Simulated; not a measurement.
# YCo5: levels of theory

The task, for YCo5: compare levels of theory.

Program: an electronic-structure code. Level of theory: DFT LDA, scalar-relativistic, plane waves, PAW, and further levels as typed in the inputs. These are calculated values, not measurements.

### 1 The system as given

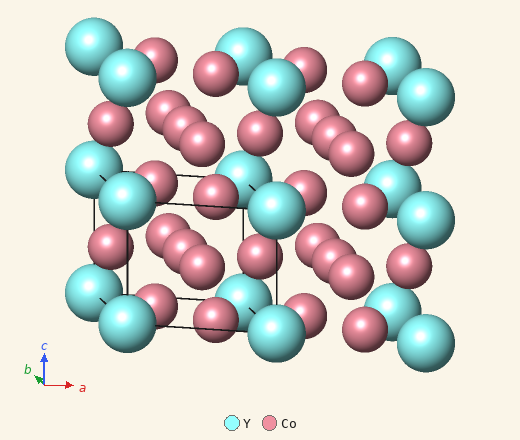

The starting structure, seen slightly off an axis (yttrium teal, cobalt pink). 2×1×2 cells are drawn. Atoms on the faces are drawn again on the opposite ones.

Coordinates:

```cif
data_structure
_symmetry_space_group_name_H-M 'P6/mmm'
_symmetry_Int_Tables_number 191
_cell_length_a 4.9450
_cell_length_b 4.9450
_cell_length_c 3.9680
_cell_angle_alpha 90.000
_cell_angle_beta 90.000
_cell_angle_gamma 120.000
_cell_volume 84.03
loop_
_atom_site_label
_atom_site_type_symbol
_atom_site_symmetry_multiplicity
_atom_site_Wyckoff_symbol
_atom_site_fract_x
_atom_site_fract_y
_atom_site_fract_z
_atom_site_occupancy
Y1 Y 1 a 0.00000 0.00000 0.00000 1
Co1 Co 2 c 0.33333 0.66667 0.00000 1
Co2 Co 3 g 0.50000 0.00000 0.50000 1
```

The structure rests on an entry of the Crystallography Open Database; cell or positions may have been set otherwise for this series.

### 2 Single point: YCo5, moments −+++++

Contents of input.yaml:

```yaml
crystal:
  lattice:
    - [4.945, 0.0, 0.0]
    - [-2.4725, 4.2824956217, 0.0]
    - [0.0, 0.0, 3.968]
  atoms:
    - { symbol: "Y", position: [0.0, 0.0, 0.0], spin: -0.3 }
    - { symbol: Co, position: [0.3333333333, 0.6666666667, 0.0], spin: 1.6 }
    - { symbol: Co, position: [0.6666666667, 0.3333333333, 0.0], spin: 1.6 }
    - { symbol: Co, position: [0.5, 0.0, 0.5], spin: 1.6 }
    - { symbol: Co, position: [0.5, 0.5, 0.5], spin: 1.6 }
    - { symbol: Co, position: [0.0, 0.5, 0.5], spin: 1.6 }
magnetization:
  spin_polarized: true
scf:
  occupations: { method: gaussian, width: 0.05 }
output:
  forces: true
  stress: true
  populations: true
  dos: { de: 0.01, method: tetrahedron }
  write_density: true
  write_potential: true
  elf: true
  volumetric_format: npy
hamiltonian:
  xc: lda
kpoints:
  mp_grid: { grid: [16, 16, 20] }
```

On the command line:

```console
$ dft run input.yaml --threads 2 --pin off --max-ram 6144MiB --backend cpu --events-out ev --progress --plain --runs-dir out
```

Log:

```text
Warning: RAYON_NUM_THREADS=2 ignored (pool sized by the plan → 2); use --threads N
Engine: dft, aarch64-unknown-linux-gnu
Pseudopotentials: kind: paw
Pseudopotential: Y, paw, valence charge 11, recommended cutoff 420 eV (normal), Y.paw
Pseudopotential: Co, paw, valence charge 17, recommended cutoff 420 eV (normal), Co.paw
Functional definition: SPW92
  exchange = slater_x
  correlation = pw_c
Crystal: 6 atoms, lattice volume = 84.030 Å³
Basis set: ecut = 420 eV, 1675 PW (Γ)
Bands: 63, of which v1, the nominal top of the filled ones, is band 48 counted from 1 (47 counted from 0)
Symmetry: 24 space group operations
Space group: P6/mmm (ITA 191), of the structure as read, at distance tolerance 4.4e-5 Å
Magnetic group: BNS 191.233 (UNI 1463), of the structure as read, at distance tolerance 4.4e-5 Å
k-points: 330 of 5120
Non-local potential: Y, projectors of the file, l = 0: 3, l = 1: 2, l = 2: 2, l = 3: 1
Non-local potential: Co, projectors of the file, l = 0: 3, l = 1: 2, l = 2: 3, l = 3: 1
PAW form: soft (Blöchl's): semilocal exchange-correlation on the pseudo side does not see the compensation charge
PAW frozen core: Y, regenerated for the run's functional, and the local potential with it (the file was generated under x = pbe(κ = 0.804, μ = 0.2195149727645171), c = pbe(β = 0.06672455060314922))
PAW frozen core: Co, regenerated for the run's functional, and the local potential with it (the file was generated under x = pbe(κ = 0.804, μ = 0.2195149727645171), c = pbe(β = 0.06672455060314922))
PAW one-centre angular grid: Y, 590 points (default); XC on 64 Gauss nodes
PAW one-centre angular grid: Co, 590 points (default); XC on 64 Gauss nodes
Initial density: superposition of atomic densities (chi_scale 0.1, normalization cell, long waves kept (reshape's long-wave potential 0.00 eV rms))
Starting moments: Σ|m| = 8.3 μB on 6 of 6 sites
Initial wavefunctions: pseudopotential atomic-orbital guess
Functional: x = slater, c = lda
SCF iter   1: F=—  HF=-29061.335351 eV  |F-HF|=—  |Δ(HF+E_count)|=         —  Δρ=1.20e-1 (↑5.42e-2 ↓1.20e-1)  dr2=1.51e1  dr2_m=9.38e-1  M=8.094 μB ∫|m|=8.853 μB  β_m=0.30  ethr=3.10e-3  ⟨swp⟩=5.3  Hψ=126633  notcnv=0  defer=160
Mixer restart at iter 1: flushing history
preconditioner: auto → Kerker (q_TF=auto, 2.790 Å⁻¹)  [metal: Δε(μ)=0.001 eV  Ē_g=8.390 eV  σ=0.050 eV  W_gap=0.01  n_scr=26 (ndim 8)  ℏωp=29.8 eV  f_vac=0.000  D(μ)=8.59/eV (n_scr^D=118)]
spin=Collinear: Kerker preconditioning applied to the charge; magnetization (m = ρ↑ − ρ↓) channel mixes plain (no charge-response kernel on spin).
SCF iter   2: F=—  HF=-29056.013834 eV  |F-HF|=—  |Δ(HF+E_count)|=    5.32e0  Δρ=3.94e-2 (↑1.83e-2 ↓3.94e-2)  dr2=6.02e-1  dr2_m=5.70e-1  M=7.932 μB ∫|m|=8.832 μB  β_m=0.34  ethr=3.10e-3  ⟨swp⟩=3.0  Hψ=83821  notcnv=0  defer=3839
SCF iter   3: F=—  HF=-29057.120197 eV  |F-HF|=—  |Δ(HF+E_count)|=    1.11e0  Δρ=1.84e-2 (↑1.84e-2 ↓1.00e-2)  dr2=3.51e-1  dr2_m=1.08e-1  M=7.620 μB ∫|m|=8.594 μB  β_m=0.51  ethr=6.27e-4  ⟨swp⟩=2.1  Hψ=53773  notcnv=0  defer=3871
SCF iter   4: F=—  HF=-29058.772081 eV  |F-HF|=—  |Δ(HF+E_count)|=    1.65e0  Δρ=1.69e-2 (↑1.69e-2 ↓1.65e-2)  dr2=9.38e-1  dr2_m=6.68e-3  M=7.288 μB ∫|m|=8.306 μB  β_m=0.75  ethr=3.65e-4  ⟨swp⟩=2.0  Hψ=62531  notcnv=0  defer=3867
SCF iter   5: F=—  HF=-29059.600013 eV  |F-HF|=—  |Δ(HF+E_count)|=   8.28e-1  Δρ=3.68e-3 (↑2.89e-3 ↓3.68e-3)  dr2=8.67e-2  dr2_m=1.96e-3  M=7.010 μB ∫|m|=8.077 μB  β_m=0.88  ethr=3.65e-4  ⟨swp⟩=3.0  Hψ=83343  notcnv=0  defer=3867
SCF iter   6: F=—  HF=-29059.587152 eV  |F-HF|=—  |Δ(HF+E_count)|=   1.29e-2  Δρ=1.03e-2 (↑5.45e-3 ↓1.03e-2)  dr2=1.25e-1  dr2_m=5.45e-3  M=6.979 μB ∫|m|=8.114 μB  β_m=0.69  ethr=9.03e-5  ⟨swp⟩=2.2  Hψ=70310  notcnv=0  defer=3940
SCF iter   7: F=—  HF=-29059.575107 eV  |F-HF|=—  |Δ(HF+E_count)|=   1.20e-2  Δρ=3.75e-3 (↑2.57e-3 ↓3.75e-3)  dr2=2.41e-2  dr2_m=5.01e-4  M=6.960 μB ∫|m|=8.109 μB  β_m=0.62  ethr=9.03e-5  ⟨swp⟩=2.0  Hψ=61719  notcnv=0  defer=3938
SCF iter   8: F=—  HF=-29059.582707 eV  |F-HF|=—  |Δ(HF+E_count)|=   7.60e-3  Δρ=1.45e-3 (↑7.70e-4 ↓1.45e-3)  dr2=3.63e-3  dr2_m=2.04e-4  M=6.973 μB ∫|m|=8.121 μB  β_m=0.81  ethr=2.51e-5  ⟨swp⟩=2.0  Hψ=59966  notcnv=0  defer=3938
SCF iter   9: F=—  HF=-29059.587166 eV  |F-HF|=—  |Δ(HF+E_count)|=   4.46e-3  Δρ=2.87e-4 (↑1.62e-4 ↓2.87e-4)  dr2=8.58e-5  dr2_m=1.22e-5  M=6.994 μB ∫|m|=8.139 μB  β_m=0.90  ethr=3.78e-6  ⟨swp⟩=2.0  Hψ=59202  notcnv=0  defer=3940
SCF iter  10: F=—  HF=-29059.587169 eV  |F-HF|=—  |Δ(HF+E_count)|=   2.71e-6  Δρ=2.31e-4 (↑9.85e-5 ↓2.31e-4)  dr2=7.13e-5  dr2_m=4.78e-6  M=6.995 μB ∫|m|=8.141 μB  β_m=0.95  ethr=8.94e-8  ⟨swp⟩=2.1  Hψ=73475  notcnv=0  defer=3938
SCF iter  11: F=—  HF=-29059.587171 eV  |F-HF|=—  |Δ(HF+E_count)|=   1.97e-6  Δρ=1.23e-4 (↑3.84e-5 ↓1.23e-4)  dr2=2.07e-5  dr2_m=1.67e-6  M=6.995 μB ∫|m|=8.141 μB  β_m=0.97  ethr=7.43e-8  ⟨swp⟩=1.9  Hψ=47489  notcnv=0  defer=3938
SCF iter  12: F=—  HF=-29059.587174 eV  |F-HF|=—  |Δ(HF+E_count)|=   3.76e-6  Δρ=4.36e-5 (↑2.14e-5 ↓4.36e-5)  dr2=2.09e-6  dr2_m=2.01e-7  M=6.994 μB ∫|m|=8.140 μB  β_m=0.98  ethr=2.15e-8  ⟨swp⟩=2.0  Hψ=55749  notcnv=0  defer=3938
SCF iter  13: F=—  HF=-29059.587174 eV  |F-HF|=—  |Δ(HF+E_count)|=   3.72e-8  Δρ=2.82e-5 (↑1.43e-5 ↓2.82e-5)  dr2=8.45e-7  dr2_m=9.52e-8  M=6.995 μB ∫|m|=8.140 μB  β_m=0.99  ethr=2.18e-9  ⟨swp⟩=2.5  Hψ=70129  notcnv=0  defer=3938
SCF iter  14: F=—  HF=-29059.587174 eV  |F-HF|=—  |Δ(HF+E_count)|=   2.60e-8  Δρ=7.23e-6 (↑1.55e-6 ↓7.23e-6)  dr2=4.38e-8  dr2_m=1.01e-8  M=6.995 μB ∫|m|=8.140 μB  β_m=1.00  ethr=8.80e-10  ⟨swp⟩=2.0  Hψ=55285  notcnv=0  defer=3938
SCF iter  15: F=—  HF=-29059.587174 eV  |F-HF|=—  |Δ(HF+E_count)|=   1.05e-8  Δρ=5.05e-6 (↑1.79e-6 ↓5.05e-6)  dr2=3.34e-8  dr2_m=2.36e-9  M=6.995 μB ∫|m|=8.140 μB  β_m=0.93  ethr=4.56e-11  ⟨swp⟩=2.0  Hψ=57542  notcnv=0  defer=3938
SCF iter  16: F=-29059.587174 eV  HF=-29059.587174 eV  |F-HF|=2.50e-8  |Δ(HF+E_count)|=  7.42e-10  Δρ=5.33e-6 (↑8.33e-7 ↓5.33e-6)  dr2=2.78e-8  dr2_m=3.99e-9  M=6.995 μB ∫|m|=8.140 μB  ethr=3.47e-11  ⟨swp⟩=10.6  Hψ=238660  notcnv=0
SCF 1 converged in 16 iterations: F = -29059.587174 eV  dr2 = 2.78e-8
SCF converged after 16 iterations
Magnetization: 6.9945 μB (51.4973 up, 44.5027 down)
Absolute magnetization: 8.1404 μB (∫|ρ↑−ρ↓|, with the PAW one-centre terms)
Spin contamination: 0.2073 ħ² per cell (⟨S²⟩ above its minimum at these occupations)
Per-site moments (μB) at R_I (Å): [(-0.15386193822011077, 1.1776862959694314), (1.4943413124421505, 1.0082235927256165), (1.4943413124421512, 1.0082235927256165), (1.5167715041438794, 1.0082235927256165), (1.5167715041438825, 1.0082235927256165), (1.5167715041438825, 1.0082235927256165)]
Free energy (F): -29059.587174 eV
Harris-Foulkes:  -29059.587174 eV  (|F-HF|=2.50e-8)
Internal energy: -29059.572417 eV  (E = F + TS)
E sigma→0 (E₀):  -29059.579796 eV
Entropy (-TS):   -0.014757 eV (-2.460 meV/atom)
Fermi energy:    15.221415 eV
--- Per-component energies (eV) ---
  E_band       = -1539.156806
  E_kinetic    = 2575.986456
  E_local      = -17865.223102  (includes V_loc(G=0)·N_el)
  E_nonlocal   = 2350.527322
  E_hartree    = 7562.155667
  E_xc         = -958.423228
  E_vxc        = -1219.822657  (∫ρ·V_xc dr)
  E_paw        = -9987.727595  (= ΣΔE_a)
  E_vpaw       = -2504.941862  (= ΣTr[D̂ρ^β])
  E_aug_tail   = 0.000199  (compensation charges beyond the density's cutoff)
  E_ewald      = -12739.288976
  E_core_change = 2.420839  (= ΣΔE_core)
  E_smearing   = -0.014757  (= −TS)
  E_closure    = 0.000000  (closes the sum)
  Σ components = -29059.587174   (vs F -29059.587174, Δ=0.00e0)
--- Forces (eV/Å), atoms counted from 1 ---
  atom   1  Y      0.00000000    -0.00000000     0.00000000
  atom   2  Co     0.00000000     0.00000000     0.00000000
  atom   3  Co    -0.00000000    -0.00000000     0.00000000
  atom   4  Co     0.00000000    -0.00000000     0.00000000
  atom   5  Co    -0.00000000     0.00000000     0.00000000
  atom   6  Co    -0.00000000     0.00000000     0.00000000
  max |Σ_I F_I| component: 1.68e-29 eV/Å
--- Stress (GPa, compression-positive) ---
      -14.806438      -0.000000       0.000000
       -0.000000     -14.806438       0.000000
        0.000000       0.000000     -15.916760
  P = ⅓ Tr σ = -15.1765 GPa (-151.765 kbar)
--- Band table (eV; the first three rows and the last of 660) ---
  k-point 0 ↑: bands = ["-79.8422", "-79.8009", "-79.8009", "-79.7639", "-79.7570", "-43.6786", "-43.6536", "-43.5351", "-43.5351", "-43.5054", "-43.4548", "-43.4548", "-43.4143", "-43.4143", "-43.4043", "-43.4043", "-43.3620", "-43.3620", "-43.3606", "-43.3374", "-26.4771", "-6.5808", "-6.5808", "-6.5145", "7.3528", "10.3565", "11.4822", "11.4822", "11.4866", "11.4866", "11.6188", "11.6600", "11.8374", "11.8374", "12.2019", "12.6582", "12.6582", "12.9759", "12.9759", "13.4101", "13.4101", "13.4149", "13.7349", "13.7811", "13.7811", "14.0197", "14.0197", "14.8863", "14.8967", "14.8967", "16.2226", "16.4730", "16.4730", "16.6608", "17.2933", "17.6957", "17.6957", "19.4482", "19.4482", "23.0671", "23.3863", "23.3863", "25.7195"]
  k-point 1 ↑: bands = ["-79.8419", "-79.8009", "-79.8009", "-79.7638", "-79.7572", "-43.6810", "-43.6517", "-43.5347", "-43.5347", "-43.5030", "-43.4595", "-43.4595", "-43.4097", "-43.4097", "-43.4042", "-43.4042", "-43.3625", "-43.3625", "-43.3606", "-43.3393", "-26.4770", "-6.5805", "-6.5805", "-6.5178", "7.3805", "10.3639", "11.4754", "11.4754", "11.4920", "11.4920", "11.5660", "11.6280", "11.8451", "11.8451", "12.3145", "12.6747", "12.6747", "12.9504", "12.9504", "13.4025", "13.4429", "13.4429", "13.7337", "13.7819", "13.7819", "14.0236", "14.0236", "14.8654", "14.8654", "14.8863", "16.2213", "16.4281", "16.4580", "16.4580", "17.4531", "17.6186", "17.6186", "19.5605", "19.5605", "23.1764", "23.3589", "23.3589", "25.6195"]
  k-point 2 ↑: bands = ["-79.8412", "-79.8009", "-79.8009", "-79.7638", "-79.7579", "-43.6877", "-43.6461", "-43.5336", "-43.5336", "-43.4963", "-43.4696", "-43.4696", "-43.4040", "-43.4040", "-43.3995", "-43.3995", "-43.3638", "-43.3638", "-43.3606", "-43.3451", "-26.4765", "-6.5798", "-6.5798", "-6.5271", "7.4632", "10.3849", "11.3873", "11.4438", "11.4438", "11.5210", "11.5210", "11.6542", "11.8687", "11.8687", "12.5485", "12.7192", "12.7192", "12.8914", "12.8914", "13.3659", "13.5240", "13.5240", "13.7306", "13.7844", "13.7844", "14.0365", "14.0365", "14.7745", "14.7745", "14.8863", "15.9678", "16.2172", "16.4127", "16.4127", "17.4324", "17.4324", "17.7185", "19.8503", "19.8503", "23.2756", "23.2756", "23.4657", "25.2530"]
  k-point 329 ↓: bands = ["-78.0550", "-78.0525", "-78.0388", "-78.0385", "-78.0379", "-41.9453", "-41.9278", "-41.8605", "-41.8366", "-41.8321", "-41.7460", "-41.7420", "-41.7376", "-41.7326", "-41.7199", "-41.6886", "-41.6862", "-41.6843", "-41.6802", "-41.6619", "-26.5687", "-6.7599", "-6.7032", "-6.6999", "10.9939", "11.2223", "11.5087", "11.5304", "12.2692", "12.3012", "13.1618", "13.2056", "13.2107", "13.2466", "13.3201", "13.8674", "13.8711", "13.8733", "13.9208", "13.9987", "14.1895", "14.6272", "14.8746", "14.9208", "15.2211", "15.2965", "15.4262", "15.4567", "15.6849", "15.9553", "16.0449", "16.4633", "16.6253", "16.6904", "17.4898", "19.2576", "19.3674", "19.4228", "19.8376", "20.5221", "24.8217", "25.0331", "25.3335"]
--- Löwdin populations: 6 sites ---
  site symbol       q [e]    m [muB]
     0      Y     11.1171    -0.3919
     1     Co     16.7572     1.5124
     2     Co     16.7572     1.5124
     3     Co     16.7800     1.5277
     4     Co     16.7800     1.5277
     5     Co     16.7800     1.5277
  spilling = 0.010713 (of n_electrons = 96.000000)
```

Wall time 4.9 min (2 threads of Arm Neoverse V1, shared host); peak memory 2.2 GiB.

Per atom:

| atom | moment in the atom's sphere (μB) | Löwdin electrons |
| --- | --- | --- |
| Y1 | -0.15 | 11.12 |
| Co2 | 1.49 | 16.76 |
| Co3 | 1.49 | 16.76 |
| Co4 | 1.52 | 16.78 |
| Co5 | 1.52 | 16.78 |
| Co6 | 1.52 | 16.78 |

The Löwdin counts miss 1.03 of the 96 electrons, which the atomic orbitals do not span, so they are no charges.

States per cell in windows of 1 eV, from dos.tsv and pdos.tsv (zero at the Fermi level):

| from | to | total |
| --- | --- | --- |
| -7 | -6 | 0.72 |
| -6 | -5 | 1.19 |
| -5 | -4 | 2.65 |
| -4 | -3 | 8.62 |
| -3 | -2 | 11.60 |
| -2 | -1 | 15.09 |
| -1 | 0 | 7.87 |
| 0 | 1 | 7.48 |
| 1 | 2 | 3.99 |
| 2 | 3 | 3.31 |
| 3 | 4 | 2.58 |
| 4 | 5 | 2.20 |
| 5 | 6 | 2.10 |

Below -7 eV lie 48 or so more states.

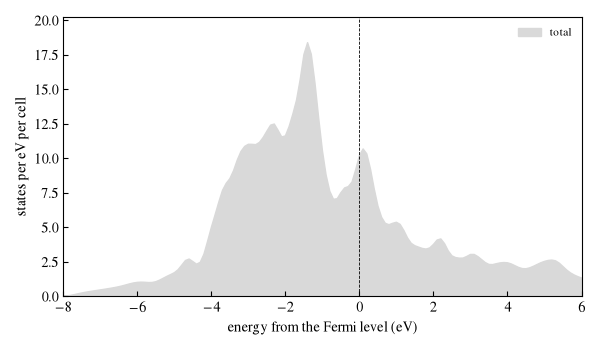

Density of states, smoothed over about 0.40 eV.

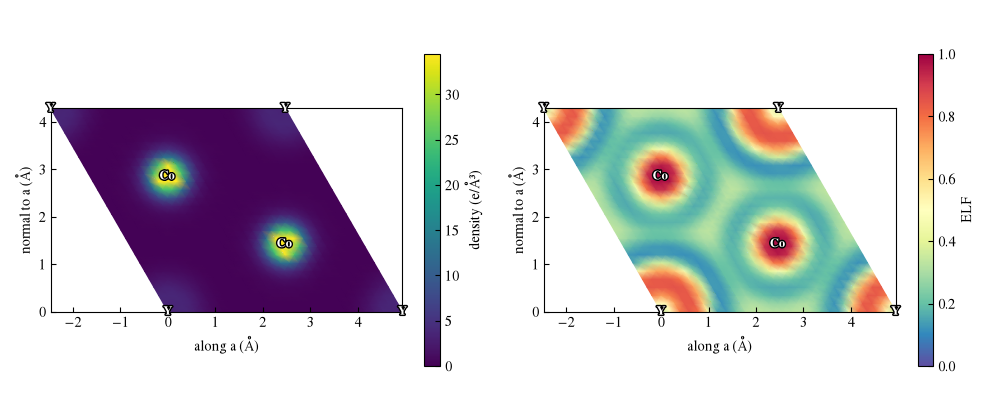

Density (left) and ELF (right) in a lattice plane of the grid's cell (edges 4.94 and 4.94 Å, at 0.000 of the third edge), which holds Y and Co. Only atoms in the plane are labelled; the density scale stops at 34.47 e/Å³. Both are smooth fields of the valence electrons: close to the nuclei they are not physical.

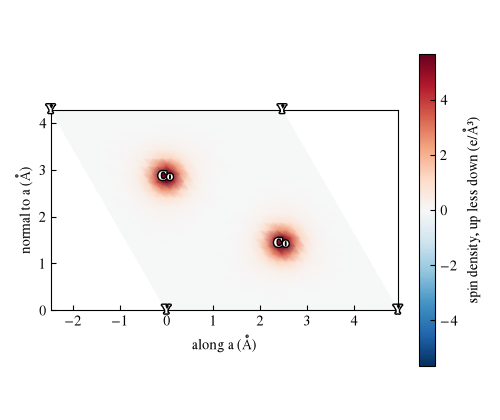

Spin density in a lattice plane of the grid's cell (edges 4.94 and 4.94 Å, at 0.000 of the third edge), which holds Y and Co.

[end of part 1 of 4]
